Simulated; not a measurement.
# CoH+ (sextet): the correlation ladder, def2-TZVPP, part 2 of 2

Gaussian basis; def2-TZVPP, core rule «outside noble gas», up to 9 orbitals frozen. The steps go on from the part before.

**6. CCSDT(Q) on UHF**

Input file in.yaml:

```yaml
crystal:
  periodic: [false, false, false]
  atoms:
    - {symbol: Co, position_ang: [0.000000, 0.000000, 0.000000]}
    - {symbol: H, position_ang: [0.000000, 0.000000, 1.519600]}
basis:
  gaussian: {orbitals: def2-TZVPP}
total_charge: 1
magnetization: {spin_polarized: true, initial_magnetization: 5}
correlation: {method: ccsdt_q, electrons: outside_noble_gas}
```

Command:

```console
$ dft run in.yaml --threads 2 --pin off --events-out ev --progress --plain --max-ram 24576MiB --backend cuda --devices 0, --max-vram 18GiB
```

The log of the run:

```text
Functional definition: HF
  name "HF"
  cite "Fock, Z. Phys. 61, 126 (1930) doi:10.1007/BF01340294"
  parent pbe
  exchange = exact_x
  correlation = 0
944 factors; integrals over basis functions are off by at most 2.3e-7 eV
mean field evaluation 1: about -37590.2663 eV, gradient 4.8e1 eV
mean field evaluation 2: about -37590.2732 eV, gradient 4.8e1 eV
mean field evaluation 4: about -37593.7160 eV, gradient 3.4e0 eV
mean field evaluation 8: about -37594.0315 eV, gradient 1.5e0 eV
mean field evaluation 16: about -37594.5794 eV, gradient 2.2e-3 eV
mean field evaluation 32: about -37594.8923 eV, gradient 2.6e-6 eV
mean field evaluation 64: about -37591.0964 eV, gradient 1.3e-6 eV
mean field evaluation 96: about -37592.1673 eV, gradient 1.9e0 eV
mean field evaluation 128: about -37590.9457 eV, gradient 1.5e0 eV
mean field evaluation 160: about -37592.3950 eV, gradient 3.8e0 eV
mean field evaluation 192: about -37594.5782 eV, gradient 1.1e-1 eV
mean field evaluation 224: about -37590.8062 eV, gradient 1.9e-1 eV
mean field evaluation 256: about -37592.5338 eV, gradient 2.4e-1 eV
mean field evaluation 288: about -37592.3289 eV, gradient 5.5e0 eV
mean field evaluation 320: about -37590.0269 eV, gradient 9.7e0 eV
mean field evaluation 352: about -37591.2782 eV, gradient 1.6e0 eV
mean field evaluation 384: about -37592.5361 eV, gradient 1.9e-2 eV
mean field evaluation 416: about -37594.8923 eV, gradient 5.6e-3 eV
mean field evaluation 448: about -37594.5767 eV, gradient 1.3e0 eV
mean field evaluation 480: about -37593.9984 eV, gradient 3.8e-2 eV
mean field evaluation 512: about -37593.3490 eV, gradient 1.9e0 eV
mean field evaluation 544: about -37589.4877 eV, gradient 1.7e0 eV
mean field evaluation 576: about -37591.7649 eV, gradient 1.8e0 eV
mean field evaluation 608: about -37591.8399 eV, gradient 1.3e0 eV
mean field evaluation 640: about -37589.9463 eV, gradient 4.0e0 eV
mean field evaluation 672: about -37591.8906 eV, gradient 7.8e-3 eV
mean field evaluation 704: about -37591.4238 eV, gradient 2.9e1 eV
mean field evaluation 736: about -37590.2362 eV, gradient 5.0e0 eV
mean field evaluation 768: about -37591.8934 eV, gradient 6.2e-3 eV
mean field evaluation 800: about -37590.2828 eV, gradient 1.8e0 eV
mean field evaluation 832: about -37590.7917 eV, gradient 3.7e-3 eV
mean field evaluation 864: about -37590.4596 eV, gradient 4.9e-1 eV
mean field evaluation 896: about -37591.6353 eV, gradient 3.2e-1 eV
mean field evaluation 928: about -37594.5765 eV, gradient 2.4e0 eV
mean field evaluation 960: about -37594.8923 eV, gradient 2.5e-2 eV
mean field evaluation 992: about -37592.5361 eV, gradient 3.1e-3 eV
mean field evaluation 1024: about -37584.9828 eV, gradient 2.0e-3 eV
mean field evaluation 1056: about -37589.8506 eV, gradient 1.8e1 eV
mean field evaluation 1088: about -37592.4110 eV, gradient 4.9e0 eV
mean field evaluation 1120: about -37591.1245 eV, gradient 2.4e0 eV
mean field evaluation 1152: about -37590.9173 eV, gradient 2.8e0 eV
mean field evaluation 1184: about -37593.9928 eV, gradient 4.2e-2 eV
mean field -37594.89229306 eV, -1381.5868090367 hartree, gradient 1.8e-6 eV, S^2 8.756005; 21 other end points of the search recorded, 0 dependent functions left out
determinant -37594.89229306 eV, -1381.5868090367 hartree, with singles and doubles -37600.80068051 eV, -1381.8039382708 hartree
determinant -37594.57937847 eV, -1381.5753096377 hartree, with singles and doubles -37600.32891482 eV, -1381.7866012012 hartree
determinant -37594.02986556 eV, -1381.5551154106 hartree, with singles and doubles -37599.87387144 eV, -1381.7698786655 hartree
determinant -37593.99837417 eV, -1381.5539581234 hartree, with singles and doubles -37599.81952816 eV, -1381.7678815869 hartree
determinant -37592.64633904 eV, -1381.5042717487 hartree, with singles and doubles -37598.68230769 eV, -1381.7260895054 hartree
determinant -37592.53610883 eV, -1381.5002208632 hartree, with singles and doubles -37597.82164777 eV, -1381.6944608369 hartree
determinant -37591.89341221 eV, -1381.4766021983 hartree, with singles and doubles -37597.77045944 eV, -1381.6925797001 hartree
determinant -37591.89062037 eV, -1381.4764995998 hartree, with singles and doubles -37597.76085788 eV, -1381.6922268494 hartree
determinant -37591.64990281 eV, -1381.4676533926 hartree, with singles and doubles -37597.43784914 eV, -1381.6803564971 hartree
determinant -37591.62859132 eV, -1381.4668702100 hartree, with singles and doubles -37597.36325791 eV, -1381.6776153200 hartree
determinant -37591.09644670 eV, -1381.4473142560 hartree, with singles and doubles -37596.85738429 eV, -1381.6590248074 hartree
determinant -37590.79168440 eV, -1381.4361144479 hartree, with singles and doubles -37596.59101486 eV, -1381.6492359114 hartree
determinant -37594.89229306 eV, -1381.5868090367 hartree, with singles and doubles -37600.78892276 eV, -1381.8035061813 hartree
determinant -37594.57937847 eV, -1381.5753096377 hartree, with singles and doubles -37600.33985152 eV, -1381.7870031175 hartree
9 core orbitals not correlated: weight in the atoms' cores, before any rotation towards them, 0.999 or more for the frozen orbitals, at most 0.000 for the correlated occupied ones
reference -37594.89229306 eV, -1381.5868090367 hartree; 7, 2 occupied and 62, 67 virtual orbitals, 944 factors
second order -5.84177281 eV of doubles, -0.00000000 eV of singles
cycle   1  -5.69519258 eV  change    1.5e-1 eV  update   6.6e-2
cycle   2  -5.90542825 eV  change   -2.1e-1 eV  update   3.5e-2
cycle   3  -6.06248542 eV  change   -1.6e-1 eV  update   2.3e-2
cycle   4  -6.04521137 eV  change    1.7e-2 eV  update   1.3e-2
cycle   5  -6.03691858 eV  change    8.3e-3 eV  update   9.8e-3
cycle   6  -6.06367523 eV  change   -2.7e-2 eV  update   4.0e-3
cycle   7  -6.07204610 eV  change   -8.4e-3 eV  update   2.1e-3
cycle   8  -6.06826345 eV  change    3.8e-3 eV  update   1.1e-3
cycle   9  -6.06598221 eV  change    2.3e-3 eV  update   6.7e-4
cycle  10  -6.06681687 eV  change   -8.3e-4 eV  update   4.3e-4
cycle  11  -6.06695739 eV  change   -1.4e-4 eV  update   3.3e-4
cycle  12  -6.06777350 eV  change   -8.2e-4 eV  update   2.4e-4
cycle  13  -6.06752857 eV  change    2.4e-4 eV  update   1.4e-4
cycle  14  -6.06749462 eV  change    3.4e-5 eV  update   7.1e-5
cycle  15  -6.06745027 eV  change    4.4e-5 eV  update   3.8e-5
cycle  16  -6.06746144 eV  change   -1.1e-5 eV  update   2.4e-5
cycle  17  -6.06748606 eV  change   -2.5e-5 eV  update   1.7e-5
cycle  18  -6.06748613 eV  change   -6.2e-8 eV  update   1.1e-5
cycle  19  -6.06748701 eV  change   -8.9e-7 eV  update   6.3e-6
cycle  20  -6.06747793 eV  change    9.1e-6 eV  update   3.6e-6
cycle  21  -6.06747610 eV  change    1.8e-6 eV  update   2.1e-6
cycle  22  -6.06747569 eV  change    4.1e-7 eV  update   1.3e-6
cycle  23  -6.06747550 eV  change    2.0e-7 eV  update   8.4e-7
perturbative correction -0.00084869 eV, -0.0000311889 hartree
Total energy: -37600.96061725 eV, -1381.8098158373 hartree
```

Run time: 61 s. Hardware: 1 × H100 (card shared with other runs) with 2 threads of AMD EPYC 7R13, shared host; peak host memory 0.87 GiB.

From the report: ⟨S²⟩ of the determinant 8.756 (pure sextet: 8.75); correlation -6.0683 eV; T1 0.033; largest double amplitude 0.04.

**7. CASSCF and MRCISD+Q, 9 electrons in 7 orbitals**

Input file in.yaml:

```yaml
crystal:
  periodic: [false, false, false]
  atoms:
    - {symbol: Co, position_ang: [0.000000, 0.000000, 0.000000]}
    - {symbol: H, position_ang: [0.000000, 0.000000, 1.519600]}
basis:
  gaussian: {orbitals: def2-TZVPP}
total_charge: 1
magnetization: {spin_polarized: false, initial_magnetization: 5}
correlation: {method: fic_mrcisd_q, electrons: outside_noble_gas, active_space: {window: {electrons: 9, orbitals: 7}, shells: [{species: Co, l: s, shell: 4}, {species: Co, l: d, shell: 3}, {species: H, l: s, shell: 1}]}}
```

Launched as before.

The log of the run (excerpt; [...] marks lines left out):

```text
Functional definition: HF
  name "HF"
  cite "Fock, Z. Phys. 61, 126 (1930) doi:10.1007/BF01340294"
  parent pbe
[...]
944 factors; integrals over basis functions are off by at most 2.3e-7 eV
[...]
mean field -37594.66461903 eV, -1381.5784421703 hartree, gradient 1.7e-6 eV, S^2 8.750000; 16 other end points of the search recorded, 0 dependent functions left out
reference -37594.66461903 eV, -1381.5784421703 hartree; 16, 11 occupied and 62, 67 virtual orbitals, 944 factors
state -37594.66461903 eV, -1381.5784421703 hartree
contracted CI cycle   1: correlation 0.00000000 eV, 0.0000000000 hartree, residual 3.82e1 eV
contracted CI cycle   2: correlation -5.63076991 eV, -0.2069269774 hartree, residual 2.73e0 eV
contracted CI cycle   3: correlation -5.71148286 eV, -0.2098931236 hartree, residual 8.32e-1 eV
contracted CI cycle   4: correlation -5.71742359 eV, -0.2101114414 hartree, residual 1.73e-1 eV
contracted CI cycle   5: correlation -5.71773033 eV, -0.2101227142 hartree, residual 4.95e-2 eV
contracted CI cycle   6: correlation -5.71775721 eV, -0.2101237017 hartree, residual 1.47e-2 eV
contracted CI cycle   7: correlation -5.71775931 eV, -0.2101237789 hartree, residual 3.99e-3 eV
contracted CI cycle   8: correlation -5.71775945 eV, -0.2101237843 hartree, residual 1.06e-3 eV
state -37594.66461903 eV, -1381.5784421703 hartree; corrected -37600.61304265 eV, -1381.7970427064 hartree
Total energy: -37600.61304265 eV, -1381.7970427064 hartree
Checks for a lower state left out: starts, orbital_swaps
```

Run time: 18 s. Hardware: 1 × H100 (card shared with other runs) with 2 threads of AMD EPYC 7R13, shared host; peak host memory 0.78 GiB.

From the report: 6 determinants; active occupations 2.00, 2.00, 1.00, 1.00, 1.00, 1.00, 1.00.

**8. CASSCF and NEVPT2, 9 electrons in 7 orbitals**

Input file in.yaml:

```yaml
crystal:
  periodic: [false, false, false]
  atoms:
    - {symbol: Co, position_ang: [0.000000, 0.000000, 0.000000]}
    - {symbol: H, position_ang: [0.000000, 0.000000, 1.519600]}
basis:
  gaussian: {orbitals: def2-TZVPP}
total_charge: 1
magnetization: {spin_polarized: false, initial_magnetization: 5}
correlation: {method: sc_nevpt2, electrons: outside_noble_gas, active_space: {window: {electrons: 9, orbitals: 7}, shells: [{species: Co, l: s, shell: 4}, {species: Co, l: d, shell: 3}, {species: H, l: s, shell: 1}]}}
```

Command:

```console
$ dft run in.yaml --threads 1 --pin off --events-out ev --progress --plain --max-ram 4096MiB --backend cpu
```

The log of the run (excerpt; [...] marks lines left out):

```text
Functional definition: HF
  name "HF"
  cite "Fock, Z. Phys. 61, 126 (1930) doi:10.1007/BF01340294"
  parent pbe
[...]
944 factors; integrals over basis functions are off by at most 2.3e-7 eV
[...]
mean field -37594.66461903 eV, -1381.5784421703 hartree, gradient 1.8e-6 eV, S^2 8.750000; 16 other end points of the search recorded, 0 dependent functions left out
reference -37594.66461903 eV, -1381.5784421703 hartree; 16, 11 occupied and 62, 67 virtual orbitals, 944 factors
state -37594.66461903 eV, -1381.5784421703 hartree
state -37594.66461903 eV, -1381.5784421703 hartree; corrected -37599.95378814 eV, -1381.7728155501 hartree
Total energy: -37599.95378814 eV, -1381.7728155501 hartree
Checks for a lower state left out: starts, orbital_swaps
```

It took 14 s on 1 thread of AMD EPYC 7R13, shared host.

From the report: 6 determinants; active occupations 2.00, 2.00, 1.00, 1.00, 1.00, 1.00, 1.00.

**9. How many determinants matter**

Natural occupations of the CASSCF valence state about the gap (report; correlated orbitals 1 to 7): 2.000, 2.000, 1.000, 1.000, 1.000, 1.000, 1.000. The count of effectively unpaired electrons, Σ n²(2 − n)², is 5.00; a single determinant of this spin has 5.

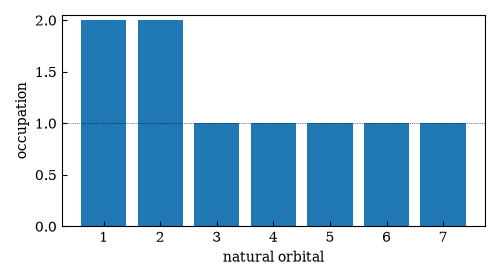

Natural occupations of the CASSCF valence state.

**10. Misses and costs**

No level here is safe as a reference; RCCSDT(Q) serves as a yardstick only. Rows without a time come out of other runs: HF, MP2 and CCSD of CCSD(T), CCSDT of CCSDT(Q), CASSCF and MRCISD of the multireference runs. The times of RCCSD(T), UCCSD(T) include forces.

Differences are taken before rounding.

```
          method  energy from the lowest RHF (kcal/mol)  from RCCSDT(Q) (kcal/mol)        time
             RHF                                   0.00                    +142.03            
             UHF                                  -5.25                    +136.78            
            RMP2                                -136.34                      +5.69            
            UMP2                                -139.96                      +2.07            
           RCCSD                                -138.08                      +3.95            
           UCCSD                                -141.23                      +0.80            
        RCCSD(T)                                -141.89                      +0.14        40 s
        UCCSD(T)                                -144.98                      -2.95        48 s
          RCCSDT                                -142.09                      -0.06            
          UCCSDT                                -145.17                      -3.14            
       RCCSDT(Q)                                -142.03                          0  23 s (GPU)
       UCCSDT(Q)                                -145.19                      -3.16  61 s (GPU)
  CASSCF valence                                   0.00                    +142.03            
  NEVPT2 valence                                -121.97                     +20.06        14 s
  MRCISD valence                                -131.86                     +10.18            
MRCISD+Q valence                                -137.17                      +4.86  18 s (GPU)
```

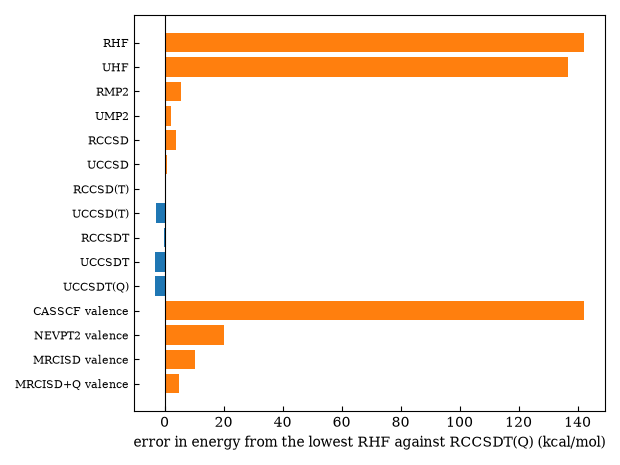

How far each level lands from RCCSDT(Q).

Some runs used a GPU and others CPU threads alone; cost is compared among the CPU runs only.

**11. Summary of results**

The summary covers parts 1 to 2.

```
                       quantity            value
 RCCSDT(Q) below the RHF energy       -6.1591 eV
            RMP2 from RCCSDT(Q)   +5.69 kcal/mol
            UMP2 from RCCSDT(Q)   +2.07 kcal/mol
           RCCSD from RCCSDT(Q)   +3.95 kcal/mol
        RCCSD(T) from RCCSDT(Q)   +0.14 kcal/mol
        UCCSD(T) from RCCSDT(Q)   -2.95 kcal/mol
       UCCSDT(Q) from RCCSDT(Q)   -3.16 kcal/mol
  NEVPT2 valence from RCCSDT(Q)  +20.06 kcal/mol
MRCISD+Q valence from RCCSDT(Q)   +4.86 kcal/mol
                  T1 diagnostic            0.041
 effectively unpaired electrons             5.00
```

What this shows: RCCSD(T) misses by +0.14 kcal/mol, 0.1 % of the correlation energy. CCSD(T) misses by +0.14 kcal/mol on the restricted determinant and by -2.95 kcal/mol on the unrestricted one; the two need not hold the same state or core. The occupations are near whole numbers, but T1 = 0.041 shows that the orbitals relax strongly.
